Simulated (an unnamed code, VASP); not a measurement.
## HfS3 in two plane-wave programs

One calculation is typed for both programs; each brings its own data sets and cutoff. How far apart do they land?

Program: the unnamed code. Level of theory: plane waves, with VASP 6.6.1 beside it; band structure at PBE, band structure at r2SCAN and band structure at r2SCAN, spin-orbit coupling. Results are calculated unless marked as measured.

## Step 1: The structure

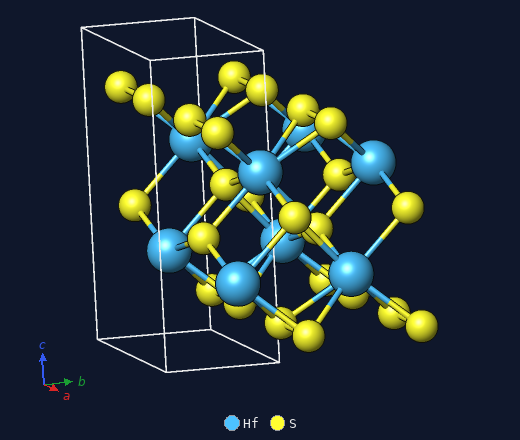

The starting structure, seen slightly off an axis (hafnium blue, sulfur yellow). 2×2×1 cells are drawn.

## Step 2: unnamed code: band structure, PBE

The unnamed code runs on its default PAW (the set named soft_2) files.

Levels along a path test the potential and the projectors away from the mesh points.

Contents of input.yaml:

```yaml
crystal:
  lattice:
    - [5.1340115123, 0.0, 0.0]
    - [0.0, 3.59888445, 0.0]
    - [-1.205881944, 0.0, 9.0894540011]
  atoms:
    - { symbol: Hf, position: [0.7150253671, 0.25, 0.3522013354] }
    - { symbol: Hf, position: [0.2849746329, 0.75, 0.6477986646] }
    - { symbol: S, position: [0.4741911717, 0.75, 0.1847290075] }
    - { symbol: S, position: [0.5258088283, 0.25, 0.8152709925] }
    - { symbol: S, position: [0.7624604612, 0.75, 0.5531895672] }
    - { symbol: S, position: [0.2375395388, 0.25, 0.4468104328] }
    - { symbol: S, position: [0.1215191393, 0.25, 0.8141795028] }
    - { symbol: S, position: [0.8784808607, 0.75, 0.1858204972] }
hamiltonian:
  xc: pbe
  pseudopotentials: { kind: paw }
kpoints:
  mp_grid: { grid: [4, 6, 4] }
  band_path:
    path:
      - [0.0, 0.0, 0.0]
      - [0.0, 0.0, 0.21429]
      - [0.0, 0.0, 0.42857]
      - [0.0, 0.0, 0.5]
      - [-0.06733, 0.0, 0.51582]
      - [-0.26933, 0.0, 0.56326]
      - [-0.47133, 0.0, 0.61071]
      - [-0.47952, 0.0, 0.57908]
      - [-0.49181, 0.0, 0.53163]
      - [-0.5, 0.0, 0.5]
      - [-0.5, 0.21429, 0.5]
      - [-0.5, 0.42857, 0.5]
      - [-0.5041, 0.5, 0.48418]
      - [-0.51638, 0.5, 0.43674]
      - [-0.52867, 0.5, 0.38929]
      - [-0.52048, 0.5, 0.27807]
      - [-0.50819, 0.5, 0.11123]
      - [-0.5, 0.5, 0.0]
      - [-0.5, 0.28571, 0.0]
      - [-0.5, 0.07143, 0.0]
      - [-0.5041, 0.0, 0.05561]
      - [-0.51638, 0.0, 0.22245]
      - [-0.52867, 0.0, 0.38929]
      - [-0.33667, 0.5, 0.57908]
      - [-0.13467, 0.5, 0.53163]
      - [0.0, 0.5, 0.5]
      - [0.0, 0.5, 0.28571]
      - [0.0, 0.5, 0.07143]
      - [0.0, 0.07143, 0.5]
      - [0.0, 0.28571, 0.5]
      - [0.0, 0.5, 0.5]
    npoints: 1
scf:
  occupations: { method: gaussian, width: 0.03 }
  n_extra_bands: 10
output:
  forces: true
  stress: true
  eigenvalues: true
```

On the command line:

```
dft run input.yaml --threads 4 --pin off --max-ram 9216MiB --backend cpu --events-out ev --progress --plain --runs-dir out
```

Numbers of over 12 decimals in the logs are rounded to 6 here.

Log:

```text
scf.n_extra_bands = 10 over 44 filled bands (N_el = 88.0): the run solves 54 bands
Engine: dft, aarch64-unknown-linux-gnu
Pseudopotentials: kind: paw
Pseudopotential: Hf, paw, valence charge 26, recommended cutoff 420 eV (normal), Hf.paw
Pseudopotential: S, paw, valence charge 6, recommended cutoff 420 eV (normal), S.paw
Functional definition: PBE
  parameter kappa = 0.804
  parameter beta = 0.066725
  exchange = pbe_x(kappa = kappa, mu = beta*pi^2/3)
  correlation = pbe_c(beta = beta)
Crystal: 8 atoms, lattice volume = 167.943 Å³
Basis set: ecut = 420 eV, 3297 PW (Γ), exchange–correlation on 72×50×128 points (8 copies of the dense FFT grid, shifted against one another)
Bands: 54, of which v1, the nominal top of the filled ones, is band 44 counted from 1 (43 counted from 0)
Symmetry: 4 space group operations
Space group: P21/m (ITA 11), of the structure as read, at distance tolerance 5.5e-5 Å
k-points: 40 of 96
Non-local potential: Hf, projectors of the file, l = 0: 3, l = 1: 2, l = 2: 2, l = 3: 3
Non-local potential: S, projectors of the file, l = 0: 2, l = 1: 2, l = 2: 2
PAW form: soft (Blöchl's): semilocal exchange-correlation on the pseudo side does not see the compensation charge
PAW one-centre angular grid: Hf, 590 points (default); XC on 64 Gauss nodes
PAW one-centre angular grid: S, 110 points (default); XC on 64 Gauss nodes
Initial density: superposition of atomic densities (neutral atoms: chi_scale 0, normalization atom), corrected by the library's trained network
Initial wavefunctions: pseudopotential atomic-orbital guess
Functional: x = pbe(κ = 0.804, μ = 0.219515), c = pbe(β = 0.066725)
SCF iter   1: F=—  HF=-36864.510495 eV  |F-HF|=—  |Δ(HF+E_count)|=         —  Δρ=3.66e-3  dr2=3.91e-2  ethr=1.77e-3  ⟨swp⟩=6.1  Hψ=8537  notcnv=0  defer=2
preconditioner: auto → Resta (q_TF=auto, 2.450 Å⁻¹)  ε∞=5.3  [insulator: Δε(μ)=1.147 eV  Ē_g=11.672 eV  σ=0.030 eV  W_gap=1.00  n_scr=40 (ndim 8)  ℏωp=24.3 eV  f_vac=0.086  D(μ)=0.00/eV (n_scr^D=0)  ε∞_Penn≈5.3]
SCF iter   2: F=—  HF=-36864.506458 eV  |F-HF|=—  |Δ(HF+E_count)|=   4.04e-3  Δρ=1.95e-3  dr2=8.08e-3  ethr=4.45e-5  ⟨swp⟩=2.1  Hψ=3712  notcnv=0  defer=142
SCF iter   3: F=—  HF=-36864.508233 eV  |F-HF|=—  |Δ(HF+E_count)|=   1.78e-3  Δρ=4.75e-4  dr2=5.77e-4  ethr=9.18e-6  ⟨swp⟩=2.0  Hψ=2916  notcnv=0  defer=142
SCF iter   4: F=—  HF=-36864.508441 eV  |F-HF|=—  |Δ(HF+E_count)|=   2.07e-4  Δρ=1.48e-4  dr2=5.31e-5  ethr=6.56e-7  ⟨swp⟩=2.0  Hψ=3470  notcnv=0  defer=142
SCF iter   5: F=—  HF=-36864.508426 eV  |F-HF|=—  |Δ(HF+E_count)|=   1.48e-5  Δρ=9.10e-5  dr2=2.19e-5  ethr=6.03e-8  ⟨swp⟩=2.0  Hψ=3778  notcnv=0  defer=142
SCF iter   6: F=—  HF=-36864.508425 eV  |F-HF|=—  |Δ(HF+E_count)|=   7.44e-7  Δρ=3.70e-5  dr2=3.81e-6  ethr=2.49e-8  ⟨swp⟩=2.0  Hψ=3344  notcnv=0  defer=142
SCF iter   7: F=—  HF=-36864.508429 eV  |F-HF|=—  |Δ(HF+E_count)|=   3.89e-6  Δρ=1.07e-5  dr2=4.75e-7  ethr=4.33e-9  ⟨swp⟩=2.0  Hψ=3305  notcnv=0  defer=142
SCF iter   8: F=-36864.508429 eV  HF=-36864.508429 eV  |F-HF|=2.00e-8  |Δ(HF+E_count)|=   4.53e-7  Δρ=3.14e-6  dr2=3.12e-8  ethr=1.14e-10  ⟨swp⟩=10.2  Hψ=9502  notcnv=0
SCF 1 converged in 8 iterations: F = -36864.508429 eV  dr2 = 3.12e-8
  greatest PAW one-centre occupation: 0.998 electrons in one spin orbital (limit 2), on the Hf atom at site 1 (counted from 0), in its partial waves of l = 0
NSCF: frozen V_eff on 31 k-points
SCF converged after 8 iterations
Free energy (F): -36864.508429 eV
Harris-Foulkes:  -36864.508429 eV  (|F-HF|=2.00e-8)
Internal energy: -36864.508429 eV  (E = F + TS)
E sigma→0 (E₀):  -36864.508429 eV
Fermi energy:    9.304501 eV
--- Per-component energies (eV) ---
  E_band       = -401.706709
  E_kinetic    = 1489.061360
  E_local      = -18560.169897  (includes V_loc(G=0)·N_el)
  E_nonlocal   = -2316.175147
  E_hartree    = 8611.556090
  E_xc         = -1184.415378
  E_vxc        = -1059.429589  (∫ρ·V_xc dr)
  E_paw        = -17454.880106  (= ΣΔE_a)
  E_vpaw       = 2821.886126  (= ΣTr[D̂ρ^β])
  E_aug_tail   = 0.000007  (compensation charges beyond the density's cutoff)
  E_ewald      = -7449.485360
  E_smearing   = -0.000000  (= −TS)
  E_closure    = 0.000000  (closes the sum)
  Σ components = -36864.508429   (vs F -36864.508429, Δ=0.00e0)
--- Forces (eV/Å), atoms counted from 1 ---
  atom   1  Hf    -0.00031021     0.00000000     0.05947086
  atom   2  Hf     0.00031021    -0.00000000    -0.05947086
  atom   3  S     -0.38997709    -0.00000000    -0.34323720
  atom   4  S      0.38997709     0.00000000     0.34323720
  atom   5  S      0.00156302     0.00000000     0.18796027
  atom   6  S     -0.00156302    -0.00000000    -0.18796027
  atom   7  S     -0.40230169    -0.00000000     0.36282379
  atom   8  S      0.40230169     0.00000000    -0.36282379
  max |Σ_I F_I| component: 5.55e-17 eV/Å
--- Stress (GPa, compression-positive) ---
        3.198605      -0.000000      -0.008994
       -0.000000       3.169850       0.000000
       -0.008994       0.000000       4.632658
  P = ⅓ Tr σ = 3.6670 GPa (36.670 kbar)
--- Band table (eV; the first three rows and the last of 40) ---
  k-point 0: bands = [... 40 lower, 8.3086, 8.3435, 8.5615, 8.7407, 9.9580, 10.6386, 12.4964, 12.6220, ... 6 higher]
  k-point 1: bands = [... 40 lower, 8.3399, 8.3721, 8.5428, 8.7241, 9.9056, 10.6899, 12.4847, 12.6283, ... 6 higher]
  k-point 2: bands = [... 40 lower, 8.3354, 8.3931, 8.5242, 8.7143, 9.8683, 10.7260, 12.4741, 12.6346, ... 6 higher]
  k-point 39: bands = [... 40 lower, 7.2519, 7.2519, 7.6663, 7.6663, 10.5271, 10.5271, 12.4266, 12.4266, ... 6 higher]
```

It took 10 s on 4 threads of Arm Neoverse V1, shared host; peak memory 0.67 GiB.

In the SCF lines HF is the Harris–Foulkes energy and dr2 the Hartree energy of the density residual, in eV; the loop may stop once dr2 is under the threshold and the program's other checks hold. Hψ counts applications of the Hamiltonian.

## Step 3: VASP: band structure, PBE

The same cell, functional, mesh and smearing now go to VASP, with its own data sets and cutoff.

Lines of VASP's logs that name or quote its potential files are left out.

Contents of INCAR:

```
SYSTEM = HfS3
PREC = Accurate
ENCUT = 350
EDIFF = 1E-06
NELM = 100
ISMEAR = 0
SIGMA = 0.03
LREAL = .FALSE.
ALGO = Normal
GGA = PE
NBANDS = 48
LASPH = .TRUE.
LORBIT = 11
LWAVE = .FALSE.
LCHARG = .FALSE.
KPAR = 8
```

Contents of POSCAR:

```
HfS3
1.0
    5.1340115123      0.0000000000      0.0000000000
    0.0000000000      3.5988844500      0.0000000000
   -1.2058819440      0.0000000000      9.0894540011
Hf S
2 6
Direct
    0.7150253671      0.2500000000      0.3522013354
    0.2849746329      0.7500000000      0.6477986646
    0.4741911717      0.7500000000      0.1847290075
    0.5258088283      0.2500000000      0.8152709925
    0.7624604612      0.7500000000      0.5531895672
    0.2375395388      0.2500000000      0.4468104328
    0.1215191393      0.2500000000      0.8141795028
    0.8784808607      0.7500000000      0.1858204972
```

Contents of KPOINTS:

```
Automatic mesh
0
Gamma
4 6 4
0 0 0
```

Contents of KPOINTS_OPT:

```
Line mode
8
Line-mode
Reciprocal
  0.00000000   0.00000000   0.00000000 GAMMA
  0.00000000   0.00000000   0.50000000 Y

  0.00000000   0.00000000   0.50000000 Y
 -0.47133282   0.00000000   0.61070714 H

 -0.47133282   0.00000000   0.61070714 H
 -0.50000000   0.00000000   0.50000000 C

 -0.50000000   0.00000000   0.50000000 C
 -0.50000000   0.50000000   0.50000000 E

 -0.50000000   0.50000000   0.50000000 E
 -0.52866718   0.50000000   0.38929286 M1

 -0.52866718   0.50000000   0.38929286 M1
 -0.50000000   0.50000000   0.00000000 A

 -0.50000000   0.50000000   0.00000000 A
 -0.50000000   0.00000000   0.00000000 X

 -0.50000000   0.00000000   0.00000000 X
 -0.52866718   0.00000000   0.38929286 H1

 -0.47133282   0.50000000   0.61070714 M
  0.00000000   0.50000000   0.50000000 D

  0.00000000   0.50000000   0.50000000 D
  0.00000000   0.50000000   0.00000000 Z

  0.00000000   0.00000000   0.50000000 Y
  0.00000000   0.50000000   0.50000000 D
```

PAW data sets: Hf_pv and S (PBE family, release 64).

On the command line:

```
mpirun -np 8 vasp_std
```

Log:

```text
[banner, memory and clock lines left out]
running    8 mpi-ranks, on    1 nodes
 distrk:  each k-point on    1 cores,    8 groups
 distr:  one band on    1 cores,    1 groups

 POSCAR found type information on POSCAR HfS
 POSCAR found :  2 types and       8 ions
|                                                                             |
|           W    W    AA    RRRRR   N    N  II  N    N   GGGG   !!!           |
|           W    W   A  A   R    R  NN   N  II  NN   N  G    G  !!!           |
|           W    W  A    A  R    R  N N  N  II  N N  N  G       !!!           |
|           W WW W  AAAAAA  RRRRR   N  N N  II  N  N N  G  GGG   !            |
|           WW  WW  A    A  R   R   N   NN  II  N   NN  G    G                |
|           W    W  A    A  R    R  N    N  II  N    N   GGGG   !!!           |
|                                                                             |
|     For optimal performance we recommend to set                             |
|       NCORE = 2 up to number-of-cores-per-socket                            |
|     NCORE specifies how many cores store one orbital (NPAR=cpu/NCORE).      |
|     This setting can greatly improve the performance of VASP for DFT.       |
|     The default, NCORE=1 might be grossly inefficient on modern             |
|     multi-core architectures or massively parallel machines. Do your        |
|     Unfortunately you need to use the default for GW and RPA                |
|     calculations (for HF NCORE is supported but not extensively tested      |
|     yet).                                                                   |
|                                                                             |

 LDA part: xc-table for (Slater+PW92), standard interpolation
 POSCAR, INCAR and KPOINTS ok, starting setup
 FFT: planning ... GRIDC
 FFT: planning ... GRID_SOFT
 FFT: planning ... GRID
 WAVECAR not read
 entering main loop
       N       E                     dE             d eps       ncg     rms          rms(c)
DAV:   1     0.236862020529E+03    0.23686E+03   -0.21262E+04  4016   0.774E+02
DAV:   2    -0.396287232726E+02   -0.27649E+03   -0.26300E+03  4848   0.212E+02
DAV:   3    -0.568164199881E+02   -0.17188E+02   -0.17019E+02  4896   0.474E+01
DAV:   4    -0.571163582637E+02   -0.29994E+00   -0.29961E+00  4888   0.737E+00
DAV:   5    -0.571230021296E+02   -0.66439E-02   -0.66433E-02  4960   0.104E+00    0.689E+01
DAV:   6    -0.543210954506E+02    0.28019E+01   -0.40161E+00  4392   0.759E+00    0.471E+01
DAV:   7    -0.542626697215E+02    0.58426E-01   -0.24485E+00  4832   0.650E+00    0.462E+00
DAV:   8    -0.541319577917E+02    0.13071E+00   -0.66939E-01  4384   0.329E+00    0.259E+00
DAV:   9    -0.541306238395E+02    0.13340E-02   -0.70311E-02  4728   0.915E-01    0.107E+00
DAV:  11    -0.541299233329E+02    0.77117E-04   -0.13744E-03  4656   0.140E-01    0.756E-02
DAV:  12    -0.541299172927E+02    0.60403E-05   -0.13912E-04  4576   0.478E-02    0.102E-01
DAV:  13    -0.541299238700E+02   -0.65773E-05   -0.16880E-05  4856   0.139E-02    0.607E-02
DAV:  14    -0.541299310963E+02   -0.72263E-05   -0.12741E-05  4392   0.151E-02    0.521E-02
DAV:  15    -0.541299298421E+02    0.12542E-05   -0.20565E-06  4048   0.550E-03    0.170E-02
DAV:  16    -0.541299298345E+02    0.75247E-08   -0.44791E-07  2768   0.258E-03
   1 F= -.54129930E+02 E0= -.54129930E+02  d E =-.649508E-25
 Start KPOINTS_OPT (optional k-point list driver)
k-point batch [1-40\88]
       N       E                     dE             ncg
DAV:   1    -0.370173192397E+04   -0.36871E+05     4080
DAV:   2    -0.145456375120E+05   -0.10844E+05     4848
DAV:   3    -0.152211200820E+05   -0.67548E+03     4808
DAV:   4    -0.152335430823E+05   -0.12423E+02     4840
DAV:   5    -0.152338428230E+05   -0.29974E+00     4936
DAV:   6    -0.152338528920E+05   -0.10069E-01     4984
DAV:   7    -0.152338532618E+05   -0.36988E-03     4952
DAV:   8    -0.152338532780E+05   -0.16171E-04     4608
DAV:   9    -0.152338532787E+05   -0.65017E-06     3224
[...]
k-point batch [81-88\88]
       N       E                     dE             ncg
DAV:   1     0.383881220027E+05   -0.71787E+04      816
DAV:   2     0.362344444558E+05   -0.21537E+04      960
DAV:   3     0.361020506679E+05   -0.13239E+03      976
DAV:   4     0.360996372545E+05   -0.24134E+01     1008
DAV:   5     0.360995869973E+05   -0.50257E-01      976
DAV:   6     0.360995853684E+05   -0.16289E-02     1024
DAV:   7     0.360995853046E+05   -0.63759E-04      984
DAV:   8     0.360995853018E+05   -0.28004E-05      960
DAV:   9     0.360995853017E+05   -0.10561E-06      640
```

Hardware: 8 MPI ranks of Intel Xeon Platinum 8559C (Emerald Rapids), shared host.

OUTCAR, selected parts (step 3):

```text
ion  position               nearest neighbor table
   1  0.715  0.250  0.352-   5 2.56   5 2.56   8 2.57   8 2.57   3 2.57   3 2.57   6 2.71   6 2.71

  LATTYP: Found a simple monoclinic cell.
 ALAT       =     5.1340115123
 B/A-ratio  =     0.7009887768
 C/A-ratio  =     1.7859516263
 COS(beta)  =    -0.1315159004

 Subroutine GETGRP returns: Found  4 space group operations
 (whereof  2 operations were pure point group operations)

The static configuration has the point symmetry S_2 .
 The point group associated with its full space group is C_2h.

 Found     40 irreducible k-points:

   k-points           NKPTS =     40   k-points in BZ     NKDIM =     40   number of bands    NBANDS=     48

   dimension x,y,z NGX =    32 NGY =   24 NGZ =   56
   dimension x,y,z NGXF=    64 NGYF=   48 NGZF=  112

   ENCUT  =  350.0 eV  25.72 Ry    5.07 a.u.   7.83  5.49 13.99*2*pi/ulx,y,z

   NELECT =      56.0000    total number of electrons

 k-points in reciprocal lattice and weights: Automatic mesh
   0.00000000  0.00000000  0.00000000       0.010
   0.25000000  0.00000000  0.00000000       0.021
   0.50000000  0.00000000  0.00000000       0.010
   0.00000000  0.16666667  0.00000000       0.021
   0.25000000  0.16666667  0.00000000       0.042
   0.50000000  0.16666667  0.00000000       0.021
   0.00000000  0.33333333  0.00000000       0.021
   0.25000000  0.33333333  0.00000000       0.042
   0.50000000  0.33333333  0.00000000       0.021
[...]
0.25000000  0.50000000  0.50000000       0.021
   0.50000000  0.50000000  0.50000000       0.010

 average (electrostatic) potential at core
       1 -38.2764       2 -38.2764       3 -87.5146       4 -87.5146       5 -86.6552
       6 -86.6552       7 -87.5088       8 -87.5088

 E-fermi :   4.0633

 k-point     1 :       0.0000    0.0000    0.0000
  band No.  band energies     occupation
    ...
     24       3.3179      2.00000
     25       3.4194      2.00000
     26       3.4588      2.00000
     27       3.6752      2.00000
     28       3.8525      2.00000
     29       5.0782      0.00000
     30       5.7605      0.00000
     31       7.6149      0.00000
     32       7.7433      0.00000
     33       7.9215      0.00000
    ...

 k-point     2 :       0.2500    0.0000    0.0000
  band No.  band energies     occupation
    ...
     24       2.7213      2.00000
     25       3.4641      2.00000
     26       3.4896      2.00000
     27       3.6525      2.00000
     28       3.8092      2.00000
     29       5.3398      0.00000
     30       5.7884      0.00000
     31       6.6335      0.00000
     32       7.0164      0.00000
     33       7.2735      0.00000
    ...

 k-point     3 :       0.5000    0.0000    0.0000
  band No.  band energies     occupation
    ...
     24       2.1065      2.00000
     25       3.2709      2.00000
     26       3.6030      2.00000
     27       3.6086      2.00000
     28       3.6332      2.00000
     29       5.3927      0.00000
     30       5.5467      0.00000
     31       5.7488      0.00000
     32       5.8032      0.00000
     33       6.9960      0.00000
    ...

  Total        2.3837116      2.6225188      4.2487279      0.0000000      0.0000000     -0.0124731
  in kB       22.7405916     25.0188100     40.5328334      0.0000000      0.0000000     -0.1189936
  external PRESSURE =      29.4307450 kB  Pullay stress =       0.0000000 kB

  energy-cutoff  :      350.00
  volume of cell :      167.94
      direct lattice vectors                 reciprocal lattice vectors
     5.134011512  0.000000000  0.000000000     0.194779462  0.000000000  0.025841050
     0.000000000  3.598884450  0.000000000     0.000000000  0.277863881  0.000000000
    -1.205881944  0.000000000  9.089454001     0.000000000  0.000000000  0.110017609

 POSITION                                       TOTAL-FORCE (eV/Angst)
 -----------------------------------------------------------------------------------
      3.24624      0.89972      3.20132        -0.000423     -0.000000      0.051464
      0.68189      2.69916      5.88814         0.000423     -0.000000     -0.051464
      2.21174      2.69916      1.67909        -0.228877      0.000000     -0.297550
      1.71639      0.89972      7.41037         0.228877     -0.000000      0.297550
      3.24740      2.69916      5.02819         0.001163     -0.000000      0.154064
      0.68073      0.89972      4.06126        -0.001163     -0.000000     -0.154064
     -0.35792      0.89972      7.40045        -0.241174     -0.000000      0.319359
      4.28605      2.69916      1.68901         0.241174     -0.000000     -0.319359
 -----------------------------------------------------------------------------------
    total drift:                               -0.000000      0.000000      0.000000

  FREE ENERGIE OF THE ION-ELECTRON SYSTEM (eV)
  ---------------------------------------------------
  free  energy   TOTEN  =       -54.1299298345 eV

  energy  without entropy=      -54.1299298345  energy(sigma->0) =      -54.12992983

 total charge
# of ion       s       p       d       tot
------------------------------------------
    1        0.284   6.473   1.552   8.309
    2        0.284   6.473   1.552   8.309
    3        1.366   2.337   0.000   3.703
    4        1.366   2.337   0.000   3.703
    5        1.324   2.462   0.000   3.786
    6        1.324   2.462   0.000   3.786
    7        1.366   2.337   0.000   3.704
    8        1.366   2.337   0.000   3.704
--------------------------------------------------
tot          8.680  27.221   3.104  39.005

[... 3 further parts left out ...]
```

Harder data sets than Hf_pv exist (the GW ones), and pressures, volumes and forces can shift noticeably with them.

[end of part 1 of 3]

[Lines on the potential files, build, host, timing and source positions are cut from VASP's logs without a mark.]

[Logs are printed without paths, hosts, clocks, repeated set-up lines and the standing remarks that a program may print on its own settings, such as how far it seeks lower states.]

[Hosts, paths, dates, database ids (printed as entryN), source tags and the programs' standing remarks are cut or masked in the printed files.]
